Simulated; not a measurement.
# Bands by layer and vacuum level of monolayer T-CdBr2

How far below the vacuum do the levels of monolayer T-CdBr2 lie, and where along the normal do they sit?

Program: an electronic-structure code. Level of theory: DFT, PBEsol, plane-wave PAW, default files, scalar-relativistic, in the first sound run; inputs show where later runs differ. Results are calculated unless marked as measured.

### 1. The starting structure

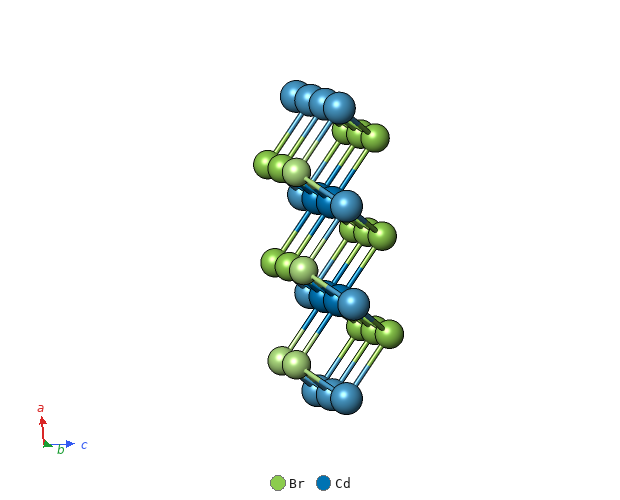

The cell as given, from the side, with the c axis across the page (bromine green, cadmium blue). 2×2×1 cells are drawn. Some periodic images of atoms are drawn too.

The cell holds 3 atoms: 2 Br and 1 Cd. Its edges and angles: a = 4.018 Å, b = 4.018 Å, c = 18.128 Å, α = 90.0°, β = 90.0°, γ = 120.0°. It derives from CdBr2. How the cell was made: sheets cut from a layered crystal; 1 sheet. Regions: L1, 1 atom (1 Br); L2, 1 atom (1 Cd); L3, 1 atom (1 Br). Vacuum lies along c.

Coordinates:

```cif
data_structure
_symmetry_space_group_name_H-M 'P 1'
_symmetry_Int_Tables_number 1
_cell_length_a 4.0185
_cell_length_b 4.0185
_cell_length_c 18.1277
_cell_angle_alpha 90.000
_cell_angle_beta 90.000
_cell_angle_gamma 120.000
_cell_volume 253.51
loop_
_atom_site_label
_atom_site_type_symbol
_atom_site_fract_x
_atom_site_fract_y
_atom_site_fract_z
_atom_site_occupancy
Br1 Br 0.00000 0.00000 0.58627 1
Cd2 Cd 0.33333 0.66667 0.50000 1
Br3 Br 0.66667 0.33333 0.41373 1
```

### 2. Relaxing the atoms

Levels and vacuum steps follow bond lengths, so the atoms are relaxed first. A dispersion term is on.

input.yaml

```yaml
crystal:
  lattice:
    - [4.01849903, 0.0, 0.0]
    - [-2.009249515, 3.480122245, 0.0]
    - [0.0, 0.0, 18.1276609276]
  atoms:
    - { symbol: Br, position: [0.0, 0.0, 0.586267637] }
    - { symbol: Cd, position: [0.333333333, 0.666666667, 0.5] }
    - { symbol: Br, position: [0.666666667, 0.333333333, 0.413732363] }
kpoints:
  mp_grid: { grid: [6, 6, 1] }
scf:
  occupations: { method: fermi_dirac, width: 0.02 }
  n_extra_bands: 8
hamiltonian:
  xc: pbesol
  pseudopotentials: { kind: paw }
  dispersion: d3bj
output:
  forces: true
  write_potential: true
  volumetric_format: []
relax:
  f_tol: 0.03
  max_steps: 45
```

The run is started by

```sh
dft run input.yaml --threads 2 --pin off --max-ram 4096MiB --backend cpu --events-out ev --progress --plain --runs-dir out
```

Numbers of over 12 decimals in the logs are rounded to 6 here.

The log of the run:

```text
scf.n_extra_bands = 8 over 17 filled bands (N_el = 34.0): the run solves 25 bands
Engine: dft, aarch64-unknown-linux-gnu
Pseudopotentials: kind: paw
Pseudopotential: Br, paw, valence charge 7, recommended cutoff 420 eV (normal), Br.paw
Pseudopotential: Cd, paw, valence charge 20, recommended cutoff 420 eV (normal), Cd.paw
Functional definition: PBEsol
  exchange = pbesol_x
  correlation = pbesol_c
Crystal: 3 atoms, lattice volume = 253.513 Å³
Basis set: ecut = 420 eV, 4945 PW (Γ), exchange–correlation on 54×54×250 points (8 copies of the dense FFT grid, shifted against one another)
Bands: 25, of which v1, the nominal top of the filled ones, is band 17 counted from 1 (16 counted from 0)
Symmetry: 12 space group operations
Space group: P-3m1 (ITA 164), of the structure as read, at distance tolerance 6.3e-5 Å
k-points: 7 of 36
Non-local potential: Br, projectors of the file, l = 0: 2, l = 1: 2, l = 2: 2
Non-local potential: Cd, projectors of the file, l = 0: 3, l = 1: 2, l = 2: 2, l = 3: 1
PAW form: soft (Blöchl's): semilocal exchange-correlation on the pseudo side does not see the compensation charge
PAW frozen core: Br, regenerated for the run's functional, and the local potential with it (the file was generated under x = pbe(κ = 0.804, μ = 0.219515), c = pbe(β = 0.066725))
PAW frozen core: Cd, regenerated for the run's functional, and the local potential with it (the file was generated under x = pbe(κ = 0.804, μ = 0.219515), c = pbe(β = 0.066725))
PAW one-centre angular grid: Br, 110 points (default); XC on 64 Gauss nodes
PAW one-centre angular grid: Cd, 590 points (default); XC on 64 Gauss nodes
Initial density: superposition of atomic densities (neutral atoms: chi_scale 0, normalization atom), corrected by the library's trained network
Initial wavefunctions: pseudopotential atomic-orbital guess
Functional: x = pbesol(κ = 0.804, μ = 0.123457), c = pbesol(β = 0.046)
SCF iter   1: F=—  HF=-13660.029243 eV  |F-HF|=—  |Δ(HF+E_count)|=         —  Δρ=2.09e-3  dr2=1.21e-2  ethr=1.77e-3  ⟨swp⟩=10.0  Hψ=1108  notcnv=0
preconditioner: auto → Resta (q_TF=auto, 1.952 Å⁻¹)  ε∞=1.8  [insulator: Δε(μ)=3.204 eV  Ē_g=12.968 eV  σ=0.020 eV  W_gap=1.00  n_scr=40 (ndim 8)  ℏωp=11.9 eV  f_vac=0.646  D(μ)=0.00/eV (n_scr^D=0)  ε∞_Penn≈1.8  vacuum switching on, ρ_ref=1.2e-2 e/Å³]
SCF iter   2: F=—  HF=-13660.026061 eV  |F-HF|=—  |Δ(HF+E_count)|=   3.18e-3  Δρ=6.99e-4  dr2=1.51e-3  ethr=3.57e-5  ⟨swp⟩=2.9  Hψ=365  notcnv=0  defer=20
SCF iter   3: F=—  HF=-13660.026010 eV  |F-HF|=—  |Δ(HF+E_count)|=   5.08e-5  Δρ=2.95e-4  dr2=2.18e-4  ethr=4.43e-6  ⟨swp⟩=3.3  Hψ=271  notcnv=0  defer=20
SCF iter   4: F=—  HF=-13660.026002 eV  |F-HF|=—  |Δ(HF+E_count)|=   8.64e-6  Δρ=1.08e-4  dr2=1.90e-5  ethr=6.41e-7  ⟨swp⟩=2.1  Hψ=281  notcnv=0  defer=20
iter 5 did not close the SCF: its close was put off for the readings that it lacked (scf_convergence_deferred on its scf_iter line)
SCF iter   5: F=-13660.026014 eV  HF=-13660.026013 eV  |F-HF|=6.58e-7  |Δ(HF+E_count)|=   1.14e-5  Δρ=2.17e-5  dr2=1.19e-6  ethr=5.59e-8  ⟨swp⟩=2.0  Hψ=216  notcnv=0  defer=20
SCF iter   6: F=-13660.026014 eV  HF=-13660.026014 eV  |F-HF|=5.60e-8  |Δ(HF+E_count)|=   7.30e-7  Δρ=4.62e-6  dr2=5.77e-8  ethr=3.49e-9  ⟨swp⟩=9.1  Hψ=1279  notcnv=0
SCF 1 converged in 6 iterations: F = -13660.026014 eV  dr2 = 5.77e-8
  greatest PAW one-centre occupation: 1.000 electrons in one spin orbital (limit 2), on the Cd atom at site 1 (counted from 0), in its partial waves of l = 0
relax step   1: F+E_penalty+E_count = -13660.02601395 eV  Δ(F+E_penalty+E_count) = +0.000e0 eV  max|allowed force component| = 2.186e-1 eV/Å  Δτ_max = 0.0000 Å  (6 SCF iters, dr2 threshold 2.25e-5 eV, accepted)
Initial density: handed on by an earlier stage of this run
Initial wavefunctions: those handed on with the density
iter 1 solved again at ethr=1.52e-5 eV; its pass at ethr=3.10e-3 eV (dr2=5.16e-3 eV) is discarded
SCF iter   1: F=—  HF=-13660.029594 eV  |F-HF|=—  |Δ(HF+E_count)|=         —  Δρ=1.16e-3  dr2=5.63e-3  ethr=1.52e-5  ⟨swp⟩=2.6  Hψ=792  notcnv=0  defer=19
preconditioner: auto → Resta (q_TF=auto, 1.952 Å⁻¹)  ε∞=1.8  [insulator: Δε(μ)=3.365 eV  Ē_g=13.118 eV  σ=0.020 eV  W_gap=1.00  n_scr=40 (ndim 8)  ℏωp=11.9 eV  f_vac=0.655  D(μ)=0.00/eV (n_scr^D=0)  ε∞_Penn≈1.8  vacuum switching on, ρ_ref=1.2e-2 e/Å³]
SCF iter   2: F=—  HF=-13660.028086 eV  |F-HF|=—  |Δ(HF+E_count)|=   1.51e-3  Δρ=5.40e-4  dr2=6.37e-4  ethr=1.52e-5  ⟨swp⟩=2.1  Hψ=227  notcnv=0  defer=19
SCF iter   3: F=—  HF=-13660.027890 eV  |F-HF|=—  |Δ(HF+E_count)|=   1.97e-4  Δρ=1.68e-4  dr2=7.82e-5  ethr=1.87e-6  ⟨swp⟩=2.0  Hψ=240  notcnv=0  defer=19
SCF iter   4: F=—  HF=-13660.027884 eV  |F-HF|=—  |Δ(HF+E_count)|=   5.95e-6  Δρ=4.53e-5  dr2=4.58e-6  ethr=2.30e-7  ⟨swp⟩=2.6  Hψ=238  notcnv=0  defer=19
SCF iter   5: F=-13660.027884 eV  HF=-13660.027884 eV  |F-HF|=8.03e-8  |Δ(HF+E_count)|=   6.14e-7  Δρ=1.68e-5  dr2=5.63e-7  ethr=8.79e-9  ⟨swp⟩=11.3  Hψ=1249  notcnv=0
SCF 2 converged in 5 iterations: F = -13660.027884 eV  dr2 = 5.63e-7
relax step   2: F+E_penalty+E_count = -13660.02788421 eV  Δ(F+E_penalty+E_count) = -1.870e-3 eV  max|allowed force component| = 2.026e-1 eV/Å  Δτ_max = 0.0765 Å  (5 SCF iters, dr2 threshold 2.99e-6 eV, accepted)
SCF iter   1: F=—  HF=-13660.035453 eV  |F-HF|=—  |Δ(HF+E_count)|=         —  Δρ=5.68e-4  dr2=1.28e-3  ethr=4.05e-5  ⟨swp⟩=5.1  Hψ=546  notcnv=0  defer=20
preconditioner: auto → Resta (q_TF=auto, 1.952 Å⁻¹)  ε∞=1.8  [insulator: Δε(μ)=3.319 eV  Ē_g=13.025 eV  σ=0.020 eV  W_gap=1.00  n_scr=40 (ndim 8)  ℏωp=11.9 eV  f_vac=0.651  D(μ)=0.00/eV (n_scr^D=0)  ε∞_Penn≈1.8  vacuum switching on, ρ_ref=1.2e-2 e/Å³]
SCF iter   2: F=—  HF=-13660.035051 eV  |F-HF|=—  |Δ(HF+E_count)|=   4.02e-4  Δρ=2.70e-4  dr2=1.57e-4  ethr=3.76e-6  ⟨swp⟩=2.0  Hψ=303  notcnv=0  defer=20
SCF iter   3: F=—  HF=-13660.035014 eV  |F-HF|=—  |Δ(HF+E_count)|=   3.67e-5  Δρ=8.33e-5  dr2=1.93e-5  ethr=4.61e-7  ⟨swp⟩=2.6  Hψ=244  notcnv=0  defer=20
SCF iter   4: F=-13660.035012 eV  HF=-13660.035012 eV  |F-HF|=1.78e-7  |Δ(HF+E_count)|=   1.99e-6  Δρ=2.26e-5  dr2=1.11e-6  ethr=7.55e-9  ⟨swp⟩=12.0  Hψ=1322  notcnv=0
SCF 3 converged in 4 iterations: F = -13660.035012 eV  dr2 = 1.11e-6
  Residual-converged pass: ⟨swp⟩=1.0  Hψ=203  notcnv=0  max |occ|·‖R‖ = 7.0e-9 eV (tolerance 1.0e-8 eV)  dr2=1.11e-6  dr2_onsite=5.14e-8  max |Δocc| = 0.0e0
relax step   3: F+E_penalty+E_count = -13660.03501225 eV  Δ(F+E_penalty+E_count) = -7.128e-3 eV  max|allowed force component| = 1.218e-2 eV/Å  Δτ_max = 0.0378 Å  (4 SCF iters, dr2 threshold 2.57e-6 eV, accepted)
iter 1 solved again at ethr=3.24e-9 eV; its pass at ethr=3.10e-3 eV (dr2=1.10e-6 eV) is discarded
SCF iter   1: F=—  HF=-13660.035016 eV  |F-HF|=—  |Δ(HF+E_count)|=         —  Δρ=2.25e-5  dr2=1.10e-6  ethr=3.24e-9  ⟨swp⟩=1.0  Hψ=518  notcnv=0  defer=20
preconditioner: auto → Resta (q_TF=auto, 1.952 Å⁻¹)  ε∞=1.8  [insulator: Δε(μ)=3.312 eV  Ē_g=13.036 eV  σ=0.020 eV  W_gap=1.00  n_scr=40 (ndim 8)  ℏωp=11.9 eV  f_vac=0.650  D(μ)=0.00/eV (n_scr^D=0)  ε∞_Penn≈1.8  vacuum switching on, ρ_ref=1.2e-2 e/Å³]
SCF iter   2: F=—  HF=-13660.035012 eV  |F-HF|=—  |Δ(HF+E_count)|=   3.73e-6  Δρ=1.01e-5  dr2=2.22e-7  ethr=3.24e-9  ⟨swp⟩=2.7  Hψ=272  notcnv=0  defer=20
SCF iter   3: F=-13660.035013 eV  HF=-13660.035013 eV  |F-HF|=1.54e-8  |Δ(HF+E_count)|=   8.91e-8  Δρ=4.27e-6  dr2=4.97e-8  ethr=2.94e-10  ⟨swp⟩=9.9  Hψ=1051  notcnv=0
SCF 4 converged in 3 iterations: F = -13660.035013 eV  dr2 = 4.97e-8
relax step   4: F+E_penalty+E_count = -13660.03501256 eV  Δ(F+E_penalty+E_count) = -3.083e-7 eV  max|allowed force component| = 1.207e-2 eV/Å  Δτ_max = 0.0000 Å  (3 SCF iters, accepted)
NSCF: frozen V_eff on 7 k-points
the band table was solved once a step of the walk had ended and its energy, with any forces and stress, was formed, with the checks that follow a solve (1202 applications of the Hamiltonian). They found nothing against the state; the energy, forces and stress were not computed again (output.eigenvalues in the input reference)
SCF converged after 3 iterations
Free energy (F): -13660.035013 eV
Harris-Foulkes:  -13660.035013 eV  (|F-HF|=1.54e-8)
Internal energy: -13660.035013 eV  (E = F + TS)
E sigma→0 (E₀):  -13660.035013 eV
Fermi energy:    -1.738297 eV
--- Per-component energies (eV) ---
  E_band       = -822.063407
  E_kinetic    = 770.622841
  E_local      = -18268.260768  (includes V_loc(G=0)·N_el)
  E_nonlocal   = 179.342880
  E_hartree    = 8744.304089
  E_xc         = -697.056010
  E_vxc        = -426.796442  (∫ρ·V_xc dr)
  E_paw        = -8421.278654  (= ΣΔE_a)
  E_vpaw       = -565.562718  (= ΣTr[D̂ρ^β])
  E_aug_tail   = 0.000012  (compensation charges beyond the density's cutoff)
  E_ewald      = 4032.239064
  E_disp       = -0.474967  (pairwise vdW)
  E_core_change = 0.526500  (= ΣΔE_core)
  E_smearing   = -0.000000  (= −TS)
  E_closure    = 0.000000  (closes the sum)
  Σ components = -13660.035013   (vs F -13660.035013, Δ=0.00e0)
--- Forces (eV/Å), atoms counted from 1 ---
  atom   1  Br     0.00000000     0.00000000    -0.01206528
  atom   2  Cd     0.00000000     0.00000000     0.00000000
  atom   3  Br     0.00000000    -0.00000000     0.01206528
  max |Σ_I F_I| component: 3.70e-17 eV/Å
--- Band table (eV; the first three rows and the last of 7) ---
  k-point 0: bands = [... 13 lower, -3.8539, -3.8539, -3.4119, -3.4119, -0.1004, 1.8234, 3.5878, 3.6493, ... 4 higher]
  k-point 1: bands = [... 13 lower, -4.1238, -4.0043, -3.9189, -3.4221, 0.5769, 2.6276, 3.5271, 3.9077, ... 4 higher]
  k-point 2: bands = [... 13 lower, -4.6284, -4.5950, -3.7168, -3.4699, 0.7255, 2.7309, 4.4703, 4.6593, ... 4 higher]
  k-point 6: bands = [... 13 lower, -5.5901, -5.2198, -3.7561, -3.7561, 1.1191, 4.2308, 4.2308, 5.5905, ... 4 higher]
--- Relaxed structure (4 steps of the walk, 4 accepted, 0 SCFs on fresh bases) ---
  F+E_penalty+E_count = -13660.03501256 eV   max|allowed force component| = 1.207e-2 eV/Å
  atoms:
    - { symbol: Br, position: [-2.0555406066520836e-19, -4.111081213304162e-19, 0.584135] }
    - { symbol: Cd, position: [0.333333, 0.666667, 0.5] }
    - { symbol: Br, position: [0.666667, 0.333333, 0.415865] }
```

Run time: 6.1 s. Hardware: 2 threads of Arm Neoverse V1, shared host; peak memory 0.45 GiB; 12 s of CPU time.

Step by step:

| step | energy less that of the first step (eV) | largest force component (eV/Å) |
| --- | --- | --- |
| 1 | 0.0000 | 0.2186 |
| 2 | -0.0019 | 0.2026 |
| 3 | -0.0090 | 0.0122 |
| 4 | -0.0090 | 0.0121 |

Forces are held to the 12 operations that the run works with; a distortion that breaks them can't arise in this run.

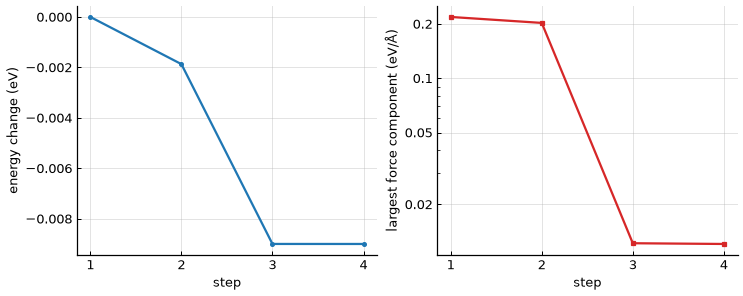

Energy and largest force along the relaxation.

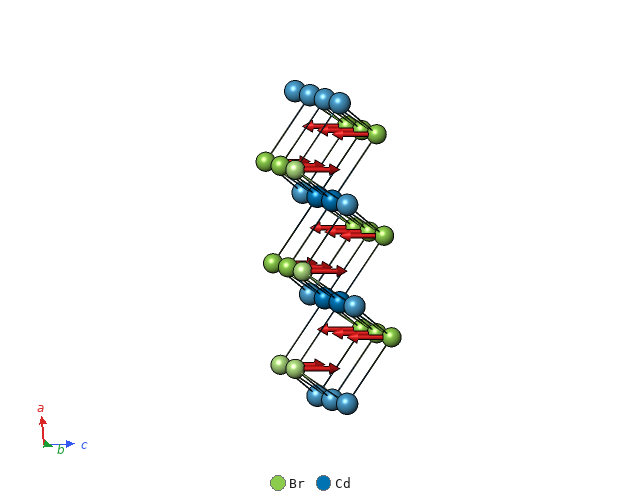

Displacements in the relaxation, exaggerated; the longest in the cell stands for 0.04 Å. 2×2×1 cells are drawn. Some periodic images of atoms are drawn too.

The atoms that moved most (Å):

| atom | dx | dy | dz | length |
| --- | --- | --- | --- | --- |
| Br3 | 0.000 | 0.000 | 0.039 | 0.039 |
| Br1 | 0.000 | 0.000 | -0.039 | 0.039 |

The relaxed structure:

```cif
data_structure
_symmetry_space_group_name_H-M 'P 1'
_symmetry_Int_Tables_number 1
_cell_length_a 4.0185
_cell_length_b 4.0185
_cell_length_c 18.1277
_cell_angle_alpha 90.000
_cell_angle_beta 90.000
_cell_angle_gamma 120.000
_cell_volume 253.51
loop_
_atom_site_label
_atom_site_type_symbol
_atom_site_fract_x
_atom_site_fract_y
_atom_site_fract_z
_atom_site_occupancy
Br1 Br 0.00000 0.00000 0.58413 1
Cd2 Cd 0.33333 0.66667 0.50000 1
Br3 Br 0.66667 0.33333 0.41587 1
```

This step gave:

- free energy: -13660.0350 eV
- Fermi energy: -1.738 eV
- symmetry operations: 12
- gap on the k-mesh: 3.312 eV
- ionisation potential, upper face: 7.263 eV
- upper vacuum level less the lowest empty level (Kohn–Sham affinity): 3.951 eV
- ionisation potential, lower face: 7.263 eV

The relaxation ends 3.0 meV an atom lower, with a largest force component of 0.012 eV/Å.

(Continued in part 2 of 3.)

[Logs are printed without paths, hosts, clocks, repeated set-up lines and the standing remarks that a program may print on its own settings, such as how far it seeks lower states.]

[Hosts, paths, dates, database ids (printed as entryN), source tags and the programs' standing remarks are cut or masked in the printed files.]

[Maps of the electrostatic potential energy from the program leave out the sawtooth potential of an applied field or a dipole correction, so their vacuum need not be flat; work functions include it.]
